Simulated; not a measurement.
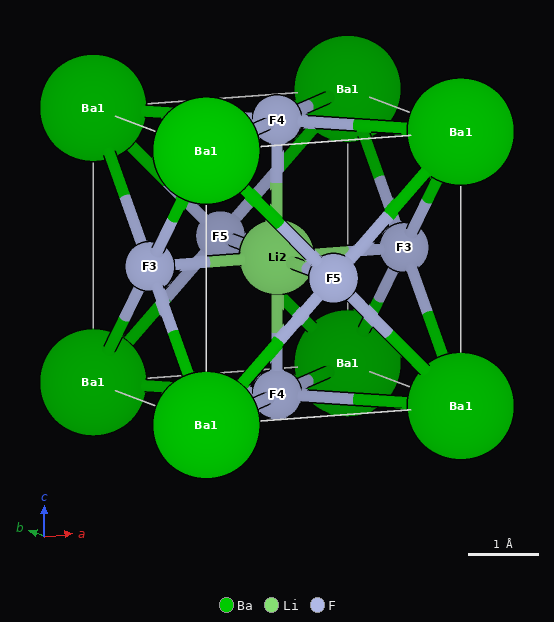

*The input geometry (ball-and-stick view of the cell of the calculation, seen slightly off an axis; atoms are numbered from 1 in the order of the input). An atom can appear more than once, as a periodic image.*

## Band-structure calculation of BaLiF$_{3}$

The run: band-structure calculation of BaLiF$_{3}$ (Pm-3m, 5 atoms in the cell). Method and program: DFT, r2SCAN, plane waves, PAW, no spin polarisation.

The structure derives from a Materials Project entry. The geometry comes from this level: r2SCAN. Figures and captions count atoms from 1; the log counts them from 0 in places.

### Output
```
scf.n_extra_bands = 5 over 17 filled bands (N_el = 34.0): the run solves 22 bands
Engine: dft, x86_64-unknown-linux-gnu
Pseudopotentials: kind: paw
Pseudopotential: Ba, paw, valence charge 10, recommended cutoff 500 eV (meta_gga), Ba.paw
Pseudopotential: Li, paw, valence charge 3, recommended cutoff 500 eV (meta_gga), Li.paw
Pseudopotential: F, paw, valence charge 7, recommended cutoff 500 eV (meta_gga), F.paw
Functional definition: r2SCAN
  parameter k0 = 0.174
  parameter k1 = 0.065
  parameter a1 = 4.9479
  exchange = r2scan_x(k0 = k0, k1 = k1, a1 = a1)
  correlation = r2scan_c
Crystal: 5 atoms, lattice volume = 63.096 Å³
Basis set: ecut = 500 eV, 1575 PW (Γ), exchange–correlation on 120×120×120 points (64 copies of the dense FFT grid, shifted against one another)
Bands: 22, of which v1, the nominal top of the filled ones, is band 17 counted from 1 (16 counted from 0)
Symmetry: 48 space group operations
Space group: Pm-3m (ITA 221), of the structure as read, at distance tolerance 4.0e-5 Å
k-points: 20 of 216
Non-local potential: Ba, projectors of the file, l = 0: 3, l = 1: 2, l = 2: 2, l = 3: 2
Non-local potential: Li, projectors of the file, l = 0: 3, l = 1: 2, l = 2: 1
Non-local potential: F, projectors of the file, l = 0: 2, l = 1: 2, l = 2: 1
PAW form: soft (Blöchl's): semilocal exchange-correlation on the pseudo side does not see the compensation charge
PAW frozen core: Ba, regenerated for the run's functional (the file was generated under x = pbe(κ = 0.804, μ = 0.2195149727645171), c = pbe(β = 0.06672455060314922))
PAW frozen core: F, regenerated for the run's functional (the file was generated under x = pbe(κ = 0.804, μ = 0.2195149727645171), c = pbe(β = 0.06672455060314922))
PAW one-centre angular grid: Ba, 302 points (default); XC on 160 Gauss nodes
PAW one-centre angular grid: Li, 302 points (default); XC on 327 of its mesh's 2665 points in the sphere
PAW one-centre angular grid: F, 302 points (default); XC on 160 Gauss nodes
Initial density: superposition of atomic densities (neutral atoms: chi_scale 0, normalization atom), corrected by the library's trained network
Initial wavefunctions: pseudopotential atomic-orbital guess
Functional: x = r2scan, c = r2scan; τ floored in thin density (d = 2e-4 eV/Å³)
SCF iter   1: F=—  HF=-8609.035182 eV  |F-HF|=—  |Δ(HF+E_count)|=         —  Δρ=9.63e-3  dr2=6.49e-2  dr2_τ=9.88e-2  ethr=1.77e-3  ⟨swp⟩=5.1  Hψ=2015  notcnv=0  defer=56
preconditioner: auto → Resta (q_TF=auto, 2.461 Å⁻¹)  ε∞=3.1  [insulator: Δε(μ)=7.720 eV  Ē_g=18.222 eV  n_scr=18 (ndim 8)  ℏωp=26.4 eV  f_vac=0.000  ε∞_Penn≈3.1]
SCF iter   2: F=—  HF=-8609.144328 eV  |F-HF|=—  |Δ(HF+E_count)|=   1.09e-1  Δρ=4.28e-3  dr2=6.96e-3  dr2_τ=1.33e-3  ethr=1.91e-4  ⟨swp⟩=2.8  Hψ=972  notcnv=0  defer=58
SCF iter   3: F=—  HF=-8609.142400 eV  |F-HF|=—  |Δ(HF+E_count)|=   1.93e-3  Δρ=1.57e-3  dr2=1.42e-3  dr2_τ=1.61e-4  ethr=2.05e-5  ⟨swp⟩=3.1  Hψ=784  notcnv=0  defer=58
SCF iter   4: F=—  HF=-8609.141892 eV  |F-HF|=—  |Δ(HF+E_count)|=   5.08e-4  Δρ=3.35e-4  dr2=3.73e-5  dr2_τ=6.81e-6  ethr=4.19e-6  ⟨swp⟩=3.0  Hψ=811  notcnv=0  defer=58
SCF iter   5: F=—  HF=-8609.141904 eV  |F-HF|=—  |Δ(HF+E_count)|=   1.26e-5  Δρ=4.12e-5  dr2=9.20e-7  dr2_τ=1.02e-7  ethr=1.10e-7  ⟨swp⟩=2.0  Hψ=727  notcnv=0  defer=57
SCF iter   6: F=-8609.141905 eV  HF=-8609.141905 eV  |F-HF|=6.39e-9  |Δ(HF+E_count)|=   4.49e-7  Δρ=5.59e-6  dr2=2.32e-8  dr2_τ=3.17e-9  ethr=2.94e-10  ⟨swp⟩=15.7  Hψ=4435  notcnv=0
SCF 1 converged in 6 iterations: F = -8609.141905 eV  dr2 = 2.32e-8
  greatest PAW one-centre occupation: 0.999 electrons in one spin orbital (limit 2), on the Li atom at site 1 (counted from 0), in its partial waves of l = 0
```

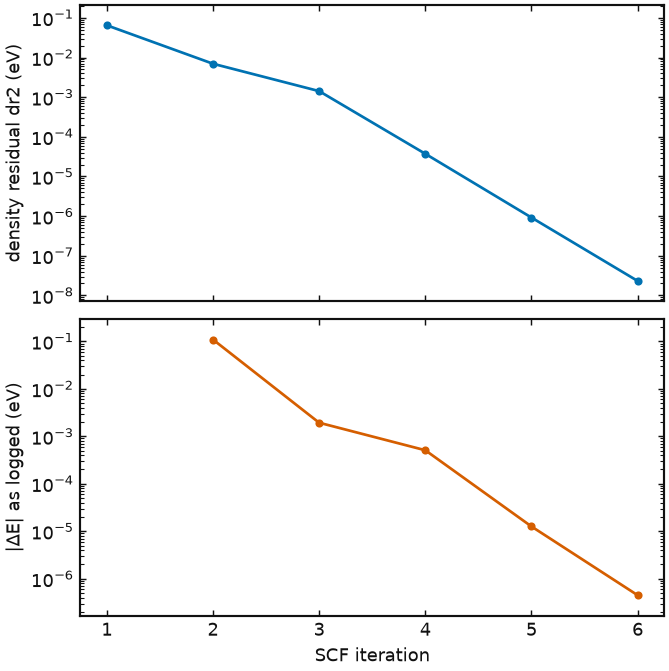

*Convergence of the self-consistent field: density residual dr2 and size of the energy change against the SCF iteration.*

The residual falls at every step.

```
NSCF: frozen V_eff on 4 k-points
SCF converged after 6 iterations
Free energy (F): -8609.141905 eV
Harris-Foulkes:  -8609.141905 eV  (|F-HF|=6.39e-9)
Internal energy: -8609.141905 eV  (E = F + TS)
E sigma→0 (E₀):  -8609.141905 eV
Fermi energy:    4.440126 eV
--- Per-component energies (eV) ---
  E_band       = -174.588380
  E_kinetic    = 820.185162
  E_local      = -1913.410209  (includes V_loc(G=0)·N_el)
  E_nonlocal   = 240.632072
  E_hartree    = 710.254664
  E_xc         = -409.719737
  E_vxc        = -517.182515  (∫ρ·V_xc dr)
  E_paw        = -5882.379968  (= ΣΔE_a)
  E_vpaw       = -259.298742  (= ΣTr[D̂ρ^β])
  E_aug_tail   = 0.003284  (compensation charges beyond the density's cutoff)
  E_vtau       = 33.969602  (kinetic-family band-sum trace: ∫τ·v_τ [+ j·A + Jᵃ·Aᵃ] dr)
  E_ewald      = -2174.683414
  E_core_change = -0.023759  (= ΣΔE_core)
  E_smearing   = -0.000000  (= −TS)
  E_closure    = 0.000000  (closes the sum)
  Σ components = -8609.141905   (vs F -8609.141905, Δ=0.00e0)
--- Forces (eV/Å), atoms counted from 1 ---
  atom   1  Ba    -0.00000000    -0.00000000    -0.00000000
  atom   2  Li     0.00000000     0.00000000     0.00000000
  atom   3  F      0.00000000    -0.00000000     0.00000000
  atom   4  F      0.00000000    -0.00000000     0.00000000
  atom   5  F      0.00000000    -0.00000000    -0.00000000
  max |Σ_I F_I| component: 1.19e-28 eV/Å
--- Stress (GPa, compression-positive) ---
        0.031889       0.000000      -0.000000
        0.000000       0.031889      -0.000000
        0.000000       0.000000       0.031889
  P = ⅓ Tr σ = 0.0319 GPa (0.319 kbar)
--- Band table (eV; the first three rows and the last of 20) ---
  k-point 0: bands = ["-37.3467", "-19.5864", "-16.2594", "-15.9789", "-15.9789", "-4.1139", "-4.1139", "-4.1139", "2.5648", "2.5648", "2.5648", "3.5816", "3.5816", "3.5816", "4.4401", "4.4401", "4.4401", "11.8403", "11.8403", "13.7535", "15.2225", "15.2225"]
  k-point 1: bands = ["-37.3463", "-19.5392", "-16.2963", "-16.0236", "-15.9762", "-4.1039", "-4.0653", "-4.0653", "2.5230", "2.5230", "2.6232", "3.4698", "3.5334", "3.5334", "4.2051", "4.3558", "4.3558", "12.1702", "12.3365", "14.3294", "15.3120", "15.4548"]
  k-point 2: bands = ["-37.3456", "-19.4386", "-16.4019", "-16.0868", "-15.9706", "-4.0851", "-3.9636", "-3.9636", "2.3733", "2.3733", "2.8083", "3.2610", "3.5541", "3.5541", "3.7130", "4.1434", "4.1434", "12.8744", "13.3680", "15.5156", "15.9051", "15.9051"]
  k-point 19: bands = ["-37.3423", "-19.1844", "-16.2178", "-16.2178", "-16.2178", "-4.7258", "-4.7258", "-4.7258", "1.7945", "3.4989", "3.4989", "3.4989", "4.2197", "4.2197", "4.2796", "4.2796", "4.2796", "13.3950", "13.3950", "13.3950", "17.2285", "17.2285"]
```

### File rho_z.tsv
```
# z_ang	rho[e/angstrom^3]
# format = dft-planar-average/11
# lattice	3.981078958	0.000000000	0.000000000
# lattice	0.000000000	3.981078958	0.000000000
# lattice	0.000000000	0.000000000	3.981078958
# sites	5
# site	56	0.000000000	0.000000000	0.000000000
# site	3	1.990539479	1.990539479	1.990539479
# site	9	0.000000000	1.990539479	1.990539479
# site	9	1.990539479	1.990539479	0.000000000
# site	9	1.990539479	0.000000000	1.990539479
0.000000	8.735532e-1
0.132703	8.264656e-1
0.265405	7.055517e-1
0.398108	5.591128e-1
0.530811	4.286975e-1
0.663513	3.256333e-1
0.796216	2.447207e-1
0.928918	1.877771e-1
1.061621	1.608618e-1
1.194324	1.710215e-1
1.327026	2.281432e-1
1.459729	3.577879e-1
1.592432	5.990618e-1
1.725134	9.327060e-1
1.857837	1.237642e0
1.990539	1.361903e0
2.123242	1.237642e0
2.255945	9.327060e-1
2.388647	5.990618e-1
2.521350	3.577879e-1
2.654053	2.281432e-1
2.786755	1.710215e-1
2.919458	1.608618e-1
3.052161	1.877771e-1
3.184863	2.447207e-1
3.317566	3.256333e-1
3.450268	4.286975e-1
3.582971	5.591128e-1
3.715674	7.055517e-1
3.848376	8.264656e-1
```

### File v_z.tsv
```
# z_ang	v_es[eV]	v_tot[eV]
# format = dft-planar-average/11
# xc	r2scan
# density_cutoff_ev	2000
# datasets	Ba=:simpson_from_first_knot:soft:shift=0	Li=:simpson_from_first_knot:soft	F=:simpson_from_first_knot:soft:shift=0
# lattice	3.981078958	0.000000000	0.000000000
# lattice	0.000000000	3.981078958	0.000000000
# lattice	0.000000000	0.000000000	3.981078958
# sites	5
# site	56	0.000000000	0.000000000	0.000000000
# site	3	1.990539479	1.990539479	1.990539479
# site	9	0.000000000	1.990539479	1.990539479
# site	9	1.990539479	1.990539479	0.000000000
# site	9	1.990539479	0.000000000	1.990539479
0.000000	-2.829126e0	-1.611316e1
0.132703	-2.479291e0	-1.562007e1
0.265405	-1.441785e0	-1.417716e1
0.398108	2.040553e-1	-1.181611e1
0.530811	2.242116e0	-8.878122e0
0.663513	4.387986e0	-5.697347e0
0.796216	6.099131e0	-2.959794e0
0.928918	7.507685e0	-7.038090e-1
1.061621	8.616516e0	7.963361e-1
1.194324	9.340173e0	1.214520e0
1.327026	9.096352e0	3.787283e-1
1.459729	7.402507e0	-2.168156e0
1.592432	5.291914e0	-5.449708e0
1.725134	3.377107e0	-8.408859e0
1.857837	2.087167e0	-1.028380e1
1.990539	1.649782e0	-1.088400e1
2.123242	2.087167e0	-1.028380e1
2.255945	3.377107e0	-8.408859e0
2.388647	5.291914e0	-5.449708e0
2.521350	7.402507e0	-2.168156e0
2.654053	9.096352e0	3.787283e-1
2.786755	9.340173e0	1.214520e0
2.919458	8.616516e0	7.963361e-1
3.052161	7.507685e0	-7.038090e-1
3.184863	6.099131e0	-2.959794e0
3.317566	4.387986e0	-5.697347e0
3.450268	2.242116e0	-8.878122e0
3.582971	2.040553e-1	-1.181611e1
3.715674	-1.441785e0	-1.417716e1
3.848376	-2.479291e0	-1.562007e1
```

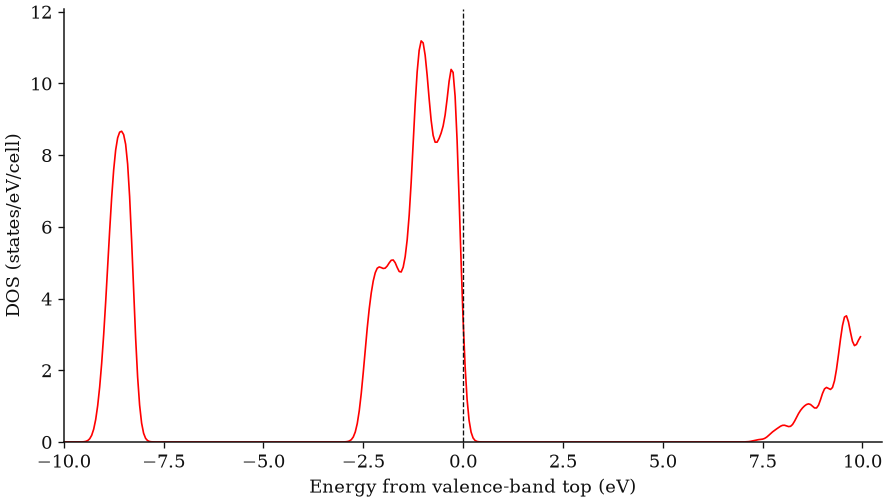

*Density of states (the curve is built from the levels of the k mesh with Gaussians 0.3 eV wide, which also blur the band edges), with energies from the valence-band top.*

There is a gap of 7.40 eV on the k-point mesh. Small ripples come from the finite k-point mesh.

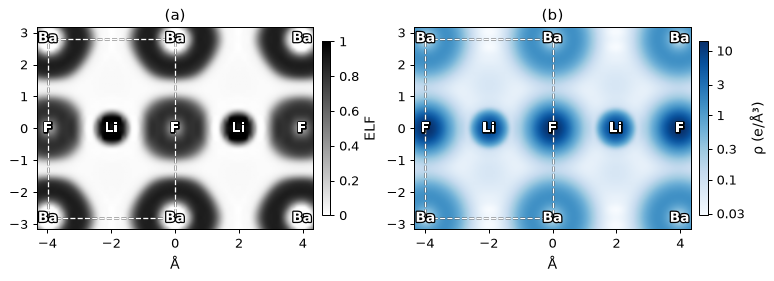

*(a) electron localisation function; (b) valence charge density (pseudo) on the (101̄) plane of the conventional cell.*

Li–F (1.99 Å): ρ at the midpoint is about 0.27 e/Å³; the ELF is about 0.40 at the midpoint. Away from the nuclei the density in this plane falls to 0.03 e/Å³ at its lowest. The strong features right at Ba and Li lie inside the PAW spheres (semicore, d or f shells) and say nothing about bonding. Core electrons are frozen (PAW), so the fields are smoothed inside the atomic spheres.

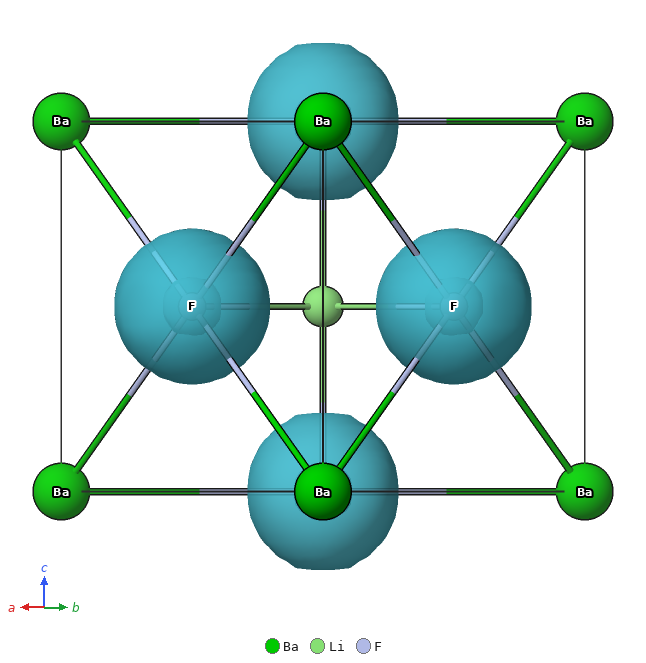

*Isosurface of the electron localisation function at 0.7 (cyan), seen along [110]. Core shells and regions of very low density are left out. Sticks mark near contacts. The outline is the cell set on symmetry axes.*

Values along the shortest contacts: Li–F (1.99 Å): the ELF is about 0.40 at the midpoint. Ba–F (2.82 Å): the ELF is about 0.10 at the midpoint (a largely ionic contact).

This output came from the following input.

### Input
```yaml
crystal:
  lattice:
    - [3.9810789576, 0.0, 0.0]
    - [0.0, 3.9810789576, 0.0]
    - [0.0, 0.0, 3.9810789576]
  atoms:
    - { symbol: Ba, position: [0.0, 0.0, 0.0] }
    - { symbol: Li, position: [0.5, 0.5, 0.5] }
    - { symbol: F, position: [0.0, 0.5, 0.5] }
    - { symbol: F, position: [0.5, 0.5, 0.0] }
    - { symbol: F, position: [0.5, 0.0, 0.5] }
kpoints:
  mp_grid: { grid: [6, 6, 6] }
  band_path:
    path: [[0.0, 0.0, 0.0], [0.0, 0.5, 0.0], [0.5, 0.5, 0.0], [0.5, 0.5, 0.5]]
    npoints: 1
hamiltonian:
  xc: r2scan
scf:
  occupations: { method: fixed }
  n_extra_bands: 5
output:
  forces: true
  stress: true
  eigenvalues: true
  write_density: true
  write_potential: true
  elf: true
  volumetric_format: npy
```

Launched with:
```bash
dft run input.yaml --threads 4 --pin off --max-ram 5529MiB --backend cpu --events-out ev --progress --plain --runs-dir out
```

### Key numbers

```tsv
quantity	value
outcome	converged
space group (tolerance 0.01 Å)	Pm-3m (221)
electrons treated	34
free energy	−8609.1419 eV
Fermi energy	4.440 eV
gap on the k-point mesh	7.40 eV
pressure	0.03 GPa
largest force (length of the vector)	under 0.001 eV/Å
hardware	4 threads of Intel Xeon (Granite Rapids), 32 GiB of memory available, shared host
wall time	1.1 s (CPU time 3.2 s)
peak memory	0.54 GiB
```
